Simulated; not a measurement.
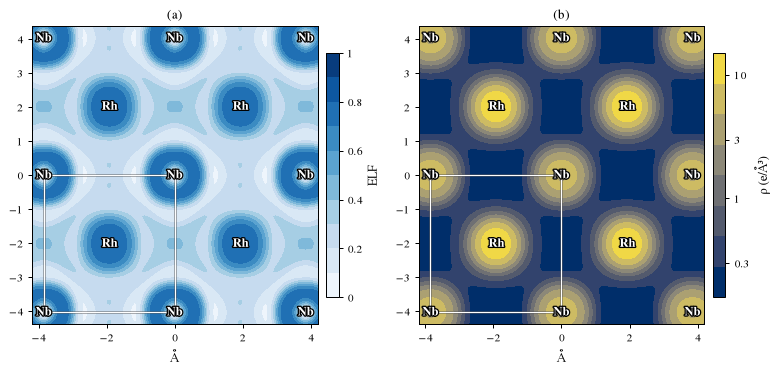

NbRh. (a) electron localisation function; (b) valence charge density (pseudo) on the (110) plane of the conventional cell.

Space group P4/mmm; computed without spin polarisation.

These are results of DFT r2SCAN, scalar-relativistic, plane waves, PAW, not measurements.

In a PAW calculation such maps are meaningful between the atoms, not at the nuclei.

Question: What do the fields say about this system?

Answer: The plane passes through Nb and Rh nuclei.
Nb–Rh (2.79 Å): ρ at the midpoint is about 0.32 e/Å³; the ELF is about 0.25 at the midpoint (no localised pair shows between them).
Between the atoms the lowest density in this plane is 0.16 e/Å³.
The features right at Nb and Rh lie inside the PAW spheres, where the map follows smoothed inner orbitals and isn't to be read closely.

Question: Metal or insulator at this level of theory?

Answer: It is gapless in this calculation (a metal or semimetal).

Timing: the r2SCAN single point behind this (2 atoms in its input) took 18 s of wall time on one thread of Arm Neoverse V2, with a peak memory of 0.45 GiB. The host was shared, so the time is rough. The program was a development build.
